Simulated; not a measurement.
# The vacancy V_C in SiC (F-43m) at charge +1, part 2 of 2

Wanted: the geometry of V_C at charge +1 in SiC (F-43m), and the states that it brings. We take a cell of 64 host atoms with 1 C taken out.

Plane-wave PAW DFT, r2SCAN; relaxation and single points of a defect supercell at fixed charge in a uniform background.

So far: Starting point; Relaxing the atoms, r2SCAN.

### Step 2. Relaxing the atoms, r2SCAN (continued)

Level of this step: plane-wave PAW DFT, r2SCAN; relaxation of all atoms of a defect supercell at fixed charge in a uniform background; PAW set soft_1.

Step by step:

| step | energy less that of the first step (eV) | largest force component (eV/Å) |
| --- | --- | --- |
| 1 | 0.0000 | 2.1263 |
| 2 | -1.7096 | 1.0337 |
| 3 | -2.2037 | 0.1631 |
| 4 | -2.1805 | 0.2997 |
| 5 | -2.2134 | 0.0435 |
| 6 | -2.2139 | 0.0222 |
| 7 | -2.1771 | 0.2721 |
| 8 | -2.2141 | 0.0030 |

Relaxation steps 4, 7 were tried and not accepted.

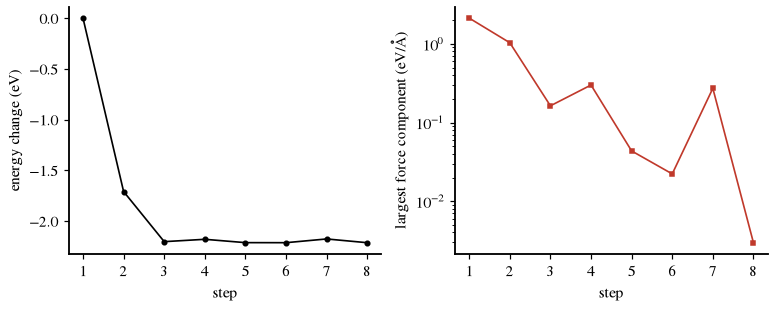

Energy and largest force along the relaxation.

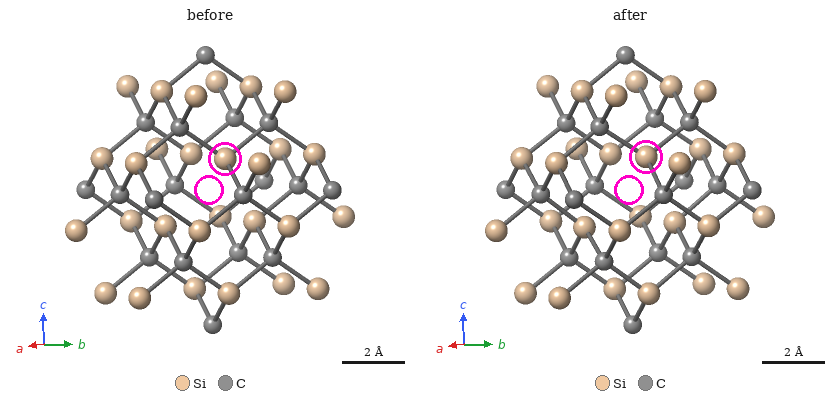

Before and after: the atoms that start within 5 Å of the centre. Si56, which moves most, is ringed if it is among them. A ring with no atom in it marks the empty centre.

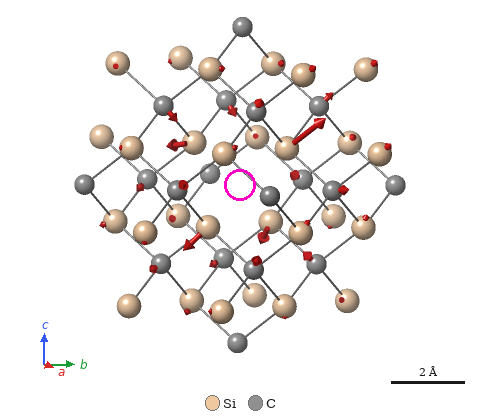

Displacements in the relaxation from the typed sites near the centre, exaggerated, the mean shift taken out; the longest in the cell stands for 0.11 Å. A ring marks the centre wherever it is empty.

The atoms that moved most (Å, from the sites as typed, ahead of the random displacement, the mean shift of all atoms taken out):

| atom | dx | dy | dz | length |
| --- | --- | --- | --- | --- |
| Si56 | 0.066 | 0.065 | -0.065 | 0.113 |
| Si11 | -0.042 | -0.009 | 0.041 | 0.059 |
| Si18 | -0.041 | -0.041 | 0.010 | 0.059 |
| Si33 | -0.009 | -0.041 | 0.041 | 0.059 |
| C22 | 0.011 | 0.020 | 0.023 | 0.032 |
| C36 | -0.023 | 0.011 | -0.019 | 0.032 |
| C20 | 0.019 | 0.011 | 0.023 | 0.032 |
| C14 | 0.011 | -0.023 | -0.019 | 0.032 |

The largest force component ends at 0.0030 eV/Å, within the tolerance of 0.02 eV/Å. The energy fell by 2.21 eV, counted from the randomly displaced start.

The atoms nearest to the centre after the run:

| atom | distance (Å) |
| --- | --- |
| Si18 | 1.928 |
| Si33 | 1.930 |
| Si11 | 1.935 |
| Si56 | 1.996 |
| C22 | 3.046 |
| C37 | 3.047 |
| C20 | 3.049 |
| C36 | 3.052 |
| C13 | 3.054 |
| C14 | 3.055 |
| C6 | 3.099 |
| C7 | 3.099 |
| C5 | 3.103 |
| C52 | 3.103 |
| C30 | 3.106 |
| C45 | 3.107 |

### Step 3. Single point

Defect states can disperse in a cell of this size, so the energy is taken again at a 2×2×2 shifted mesh, on the relaxed structure. This run also reports how far each state near the gap is spread, and the spin density at the nuclei.

The sampling is now a 2×2×2 shifted mesh.

qp1_M1.point/input.yaml

```yaml
crystal:
  checkpoint: "../qp1_M1.relax.run"
  host: checkpoint
total_charge: 1
basis:
  ecutwfc: 500
  xc_grid: 2
hamiltonian:
  xc: r2scan
  pseudopotentials: { kind: paw, paw: { folder: soft_1 } }
kpoints:
  mp_grid: { grid: [2, 2, 2], shift: [0.5, 0.5, 0.5] }
magnetization:
  spin_polarized: true
  initial_magnetization: 1
  spin_locking: { lock_magnetization: hard }
scf:
  occupations: { method: fermi_dirac, width: 0.01 }
  max_iter: 80
output:
  forces: true
  eigenvalues: true
  charged_corrections:
    epsilon: 7.06
    static_epsilon: 10.43
    defect_position: [0.375, 0.375, 0.375]
  eigenstates: { localisation: true }
  populations: true
  efg: {}
checkpoint:
  read: "../qp1_M1.relax.run"
  write: "../qp1_M1.point.run"
  compress: false
  write_wavefunctions: false
  write_every: 100000
```

Started as:

```console
$ dft run input.yaml --threads 4 --pin off --max-ram 7536MiB --backend cpu --events-out ev --progress --plain --runs-dir out
```

Numbers of over 12 decimals in the logs are rounded to 6 here.

What it wrote:

```text
[...]
Warning: at least one further symmetry operation maps every atom of the structure, as the run holds it, onto an atom to within 3.30e-5 (fractional), and is not used: no operation is sought that the atoms, as the run holds them, miss by more than 2.00e-5, [...]
[...]
crystal.checkpoint: the structure is that of <dir>, a `relax` run, at its step 8: its result, under r2scan at a charge of 1 e; 63 atoms read, 0 with a starting moment; crystal.structure_sha256 for this input is
[...]
Crystal: 63 atoms, lattice volume = 661.501 Å³
Basis set: ecut = 500 eV, 16831 PW (Γ), exchange–correlation on 128×128×128 points (8 copies of the dense FFT grid, shifted against one another)
Bands: 189, of which v1, the nominal top of the filled ones, is band 126 counted from 1 (125 counted from 0)
Symmetry: 1 space group operations
[...]
k-points: 4 of 8 (time reversal used)
[...]
Stability of the state it starts from, as read at its close in the collinear treatment: not read, because the mixer in use, unlike msr1, does not test its closes by its own steps (another_mixer); its run was given moments
Starting moments: Σ|m| = 1 μB on 63 of 63 sites; this step starts from the density that it was given
[...]
SCF iter  12: F=-28276.830093 eV  HF=-28276.830093 eV  |F-HF|=1.72e-9  |Δ(HF+E_count)|=   1.90e-8  Δρ=6.70e-7 (↑6.70e-7 ↓5.99e-7)  dr2=8.39e-9  dr2_τ=3.24e-11  dr2_m=2.32e-10  M=1.000 μB ∫|m|=1.106 μB  ethr=1.61e-11  ⟨swp⟩=4.0  Hψ=4254  notcnv=0
SCF 1 converged in 12 iterations: F = -28276.830093 eV  dr2 = 8.39e-9
[...]
this state was not tested for a lower state beside it, because the mixer in use, unlike msr1, does not test its closes by its own steps (another_mixer; see scf.mixing.algorithm and scf.lower_state_search)
SCF converged after 12 iterations
Magnetization: 1.0000 μB (126.0000 up, 125.0000 down)
Absolute magnetization: 1.1089 μB (∫|ρ↑−ρ↓|, with the PAW one-centre terms)
[...]
Per-site moments (μB) at R_I (Å): [(0.000186388, 0.777163), (0.000657359, 0.775791), (0.000654639, 0.775812), [... 60 left out ...]
Free energy (F): -28276.830093 eV
[...]
Internal energy: -28276.830093 eV  (E = F + TS)
E sigma→0 (E₀):  -28276.830093 eV
Entropy (-TS):   -0.000000 eV (-0.000 meV/atom)
Fermi energy:    11.141785 (↑ 11.141786, ↓ 10.155203) eV
[...]
--- Forces (eV/Å), atoms counted from 1 ---
  atom   1  Si    -0.02810467    -0.02862345     0.02901663
  atom   2  Si    -0.07215728    -0.02980896     0.03062844
  [... 8 atoms left out ...]
  atom  11  Si     0.07859007     0.21509624    -0.07941938
  [... 1 atom left out ...]
  atom  13  C     -0.05514336     0.11146555     0.05861354
  atom  14  C     -0.05792999     0.11276643     0.05328647
  [... 3 atoms left out ...]
  atom  18  Si     0.07815474     0.07955966    -0.21548608
  [... 1 atom left out ...]
  atom  20  C     -0.05471590    -0.05864593    -0.11225470
  [... 1 atom left out ...]
  atom  22  C     -0.05745350    -0.05616418    -0.11366125
  [... 10 atoms left out ...]
  atom  33  Si     0.21513751     0.07722035    -0.07922044
  [... 2 atoms left out ...]
  atom  36  C      0.11341250    -0.05755280     0.05481907
  atom  37  C      0.11197435    -0.05458504     0.05902714
  [... 18 atoms left out ...]
  atom  56  Si     0.00841096     0.01017950    -0.00792479
  [... 7 atoms left out ...]
  max |Σ_I F_I| component: 3.67e-3 eV/Å
--- PAW observables at the nuclei: V_zz in 10²¹ V/m², potentials from the cell's mean, atoms counted from 1 ---
  [... 20 lines on atoms farther from the defect left out ...]
  atom  11  Si V_zz =    +6.435261   η = 0.1051   by run symmetry: allowed
            electrostatic potential = -1360.878681 V   contact ρ = 12853.141883 e/Å³   contact ρ_s (e/Å³): all electrons +0.854127, valence +0.829378
  [... 2 lines on atoms farther from the defect left out ...]
  atom  13  C  V_zz =    +0.870825   η = 0.4076   by run symmetry: allowed
[...]
atom  14  C  V_zz =    +0.871448   η = 0.4077   by run symmetry: allowed
[...]
atom  18  Si V_zz =    +6.432347   η = 0.1055   by run symmetry: allowed
[...]
atom  20  C  V_zz =    +0.871644   η = 0.4073   by run symmetry: allowed
[...]
atom  22  C  V_zz =    +0.871534   η = 0.4069   by run symmetry: allowed
[...]
atom  33  Si V_zz =    +6.433311   η = 0.1046   by run symmetry: allowed
[...]
atom  36  C  V_zz =    +0.871102   η = 0.4065   by run symmetry: allowed
[...]
atom  37  C  V_zz =    +0.871383   η = 0.4076   by run symmetry: allowed
[...]
atom  56  Si V_zz =    +3.648799   η = 0.0010   by run symmetry: allowed
[...]
--- Charged-cell corrections in eV (Makov–Payne, q = +1.000 e, ε = 7.060 of the electrons, 10.430 with the ions) ---
[...]
E_corr1          = +0.332082  (monopole, q²α_M/2εL)
  F Makov-Payne    = n/a  (the rows are of the electrons' constant alone; dft place-levels tells what screens the charge)
[...]
--- Band table (eV; the first three rows and the last of 8) ---
[...]
[... further k-points left out ...]
--- Löwdin populations: 63 sites ---
  site symbol       q [e]    m [muB]
     0     Si      2.9351     0.0015
     1     Si      2.9273     0.0013
  [... 8 atoms left out ...]
    10     Si      3.1579     0.1061
  [... 1 atom left out ...]
    12      C      4.9347     0.0016
    13      C      4.9347     0.0016
  [... 3 atoms left out ...]
    17     Si      3.1580     0.1060
  [... 1 atom left out ...]
    19      C      4.9348     0.0016
  [... 1 atom left out ...]
    21      C      4.9347     0.0016
  [... 10 atoms left out ...]
    32     Si      3.1580     0.1060
  [... 2 atoms left out ...]
    35      C      4.9348     0.0016
    36      C      4.9347     0.0016
  [... 18 atoms left out ...]
    55     Si      3.2334     0.3793
  [... 7 atoms left out ...]
  spilling = 0.010153 (of n_electrons = 251.000000)
```

It took 2.4 min on 4 threads of Arm Neoverse V1, shared host; peak memory 3.5 GiB.

Reading the cycles: dr2 is the Hartree energy of the density residual (eV), the measure of convergence; HF is the Harris–Foulkes estimate of the energy, which meets the free energy F at convergence.

Under r2SCAN at a 2×2×2 shifted mesh the largest force component on this structure is 0.22 eV/Å, so it isn't at rest in these settings.

From eigenstates.tsv, first k-point; energies on the run's zero. The participation number counts the atoms that a state is spread over, of 63; bands count from 0.

| spin | band | energy (eV) | occupation | participation | largest share on | share |
| --- | --- | --- | --- | --- | --- | --- |
| down | 119 | 8.485 | 1.00 | 31.7 | C63 | 0.10 |
| down | 120 | 8.485 | 1.00 | 31.7 | C63 | 0.10 |
| down | 121 | 8.547 | 1.00 | 28.4 | Si11 | 0.08 |
| down | 122 | 8.630 | 1.00 | 43.3 | C31 | 0.03 |
| down | 123 | 8.905 | 1.00 | 43.2 | C15 | 0.04 |
| down | 124 | 8.905 | 1.00 | 43.2 | C39 | 0.04 |
| down | 125 | 11.480 | 0.00 | 12.6 | Si56 | 0.25 |
| down | 126 | 11.823 | 0.00 | 27.4 | Si11 | 0.11 |
| down | 127 | 11.823 | 0.00 | 27.4 | Si18 | 0.11 |
| down | 128 | 12.128 | 0.00 | 28.9 | Si18 | 0.11 |
| down | 129 | 12.128 | 0.00 | 29.0 | Si33 | 0.12 |
| up | 120 | 8.473 | 1.00 | 31.2 | C63 | 0.10 |
| up | 121 | 8.474 | 1.00 | 31.2 | C63 | 0.10 |
| up | 122 | 8.626 | 1.00 | 43.3 | C31 | 0.03 |
| up | 123 | 8.893 | 1.00 | 43.1 | C15 | 0.04 |
| up | 124 | 8.893 | 1.00 | 43.1 | C39 | 0.04 |
| up | 125 | 10.716 | 1.00 | 8.2 | Si56 | 0.31 |
| up | 126 | 11.584 | 0.00 | 12.4 | Si33 | 0.21 |
| up | 127 | 11.585 | 0.00 | 12.5 | Si18 | 0.22 |
| up | 128 | 12.019 | 0.00 | 51.9 | Si33 | 0.06 |
| up | 129 | 12.019 | 0.00 | 51.9 | Si18 | 0.05 |
| up | 130 | 12.126 | 0.00 | 57.8 | Si56 | 0.04 |

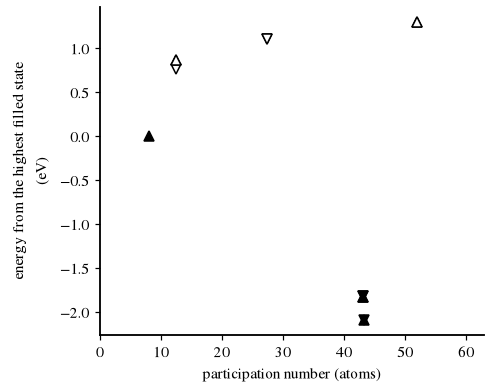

States next to the filling edge at the first k-point: energy against spread. Filled marks are occupied, open marks empty; triangles up and down are the spins.

Under r2SCAN at the first k-point of a 2×2×2 shifted mesh, the highest filled state is spin up, spread over 8 of 63 atoms, and the lowest empty one, 0.76 eV above it, is spin down, spread over 13 of 63 atoms.

Löwdin populations of the atoms near the centre, and their excess over far atoms of the same element, which can also hold differences between inequivalent host sites (the log counts sites from 0):

| atom | distance from the centre (Å) | electrons | excess |
| --- | --- | --- | --- |
| Si18 | 1.93 | 3.158 | 0.221 |
| Si33 | 1.93 | 3.158 | 0.221 |
| Si11 | 1.93 | 3.158 | 0.221 |
| Si56 | 2.00 | 3.233 | 0.296 |
| C22 | 3.05 | 4.935 | -0.027 |
| C37 | 3.05 | 4.935 | -0.027 |
| C20 | 3.05 | 4.935 | -0.027 |
| C36 | 3.05 | 4.935 | -0.027 |

The largest moments in the atoms' spheres: Si56 0.08, Si11 0.02, Si18 0.02, Si33 0.02, C45 0.01, C52 0.01 μB.

Isotropic hyperfine couplings from the contact spin densities (Fermi contact term with core polarisation, no dipolar part), the largest:

| atom | isotope | distance from the centre (Å) | contact spin density (e/Å³) | A (MHz) |
| --- | --- | --- | --- | --- |
| Si56 | 29Si | 2.00 | 2.62 | -344.6 |
| Si11 | 29Si | 1.93 | 0.854 | -112.5 |
| Si18 | 29Si | 1.93 | 0.854 | -112.5 |
| Si33 | 29Si | 1.93 | 0.854 | -112.5 |
| C47 | 13C | 6.16 | 0.186 | 31.0 |
| C55 | 13C | 6.16 | 0.186 | 31.0 |
| C31 | 13C | 6.16 | 0.186 | 31.0 |
| Si59 | 29Si | 4.76 | 0.221 | -29.1 |
| Si57 | 29Si | 4.76 | 0.221 | -29.1 |
| Si58 | 29Si | 4.76 | 0.221 | -29.0 |

From the caveats of place-levels on the r2SCAN run of this state at a 2×2×2 shifted mesh, each cut to its opening words:

- charge +1 (1 μB): it parts from the run at its places by a charge that spreads by about 1.9 Å along one vector (1.5 Å or more is wide), by the spins about the atoms, where the [...]
- charge +1 (1 μB): the host's ions (past the first shell or, of a walk that freed a part, those that it held) aren't shown at rest: they stand up to 0.033 Å off their sites, 0.43 [...]
- charge +1 (1 μB): flagged: stability check not made

### Step 4. Results

- charge: +1
- total moment: 1.00 μB, locked in the input
- energy gained in the first finished relaxation of this state as set up: 2.21 eV, from the randomly displaced start
- largest displacement from the ideal sites: 0.11 Å
- atoms nearest to the centre: Si 1.93, Si 1.93, Si 1.93, Si 2.00, C 3.05, C 3.05, C 3.05, C 3.05, C 3.05, C 3.05, C 3.10, C 3.10, C 3.10, C 3.10 Å
- correction by place-levels, image charge and alignment (r2SCAN): 0.04 eV
- highest filled state at the first k-point: spin up, spread over 8 of 63 atoms
- lowest empty state at the first k-point: 0.76 eV above it, spin down, spread over 13 of 63 atoms

What this shows: At charge +1 the cell relaxes by 2.21 eV from its start (a figure that depends in part on that start) in its first finished relaxation; after the last one (r2SCAN) atoms stand up to 0.11 Å from the ideal sites; at the first k-point the highest filled state is spread over 8 of 63 atoms and the lowest empty one lies 0.76 eV above it. place-levels (r2SCAN) holds charge +1 at 1 μB, and puts (+2/+1) at 1.38 eV and (+1/0) at 1.51 eV above the valence top, with a gap of 1.69 eV. The energy fell by 2.214 eV from the randomly displaced start; against the sites as typed, Si56 ends farthest off, by 0.11 Å, once the mean shift is taken out. Against a neutral run at the same places, place-levels reads the difference in charge as wide (1.93 Å where it is widest against the cell, wide from 1.51 Å); the carrier so read can be that of either run. What this leaves open: the images are only 8.7 Å apart; r2SCAN makes the gap too small and tends to spread out bound carriers; force components of up to 0.22 eV/Å remain in a run at the final settings.

[Logs are printed without paths, hosts, clocks, repeated set-up lines and the standing remarks that a program may print on its own settings, such as how far it seeks lower states.]

[Hosts, paths, dates, database ids (printed as entryN), source tags and the programs' standing remarks are cut or masked in the printed files.]

[A defect's name tells the site on which it was built; relaxed atoms can leave that site.]

[For some hosts the program warned that the k-mesh of the response run may be too coarse for force constants and the static dielectric constant; such warnings are not shown here.]
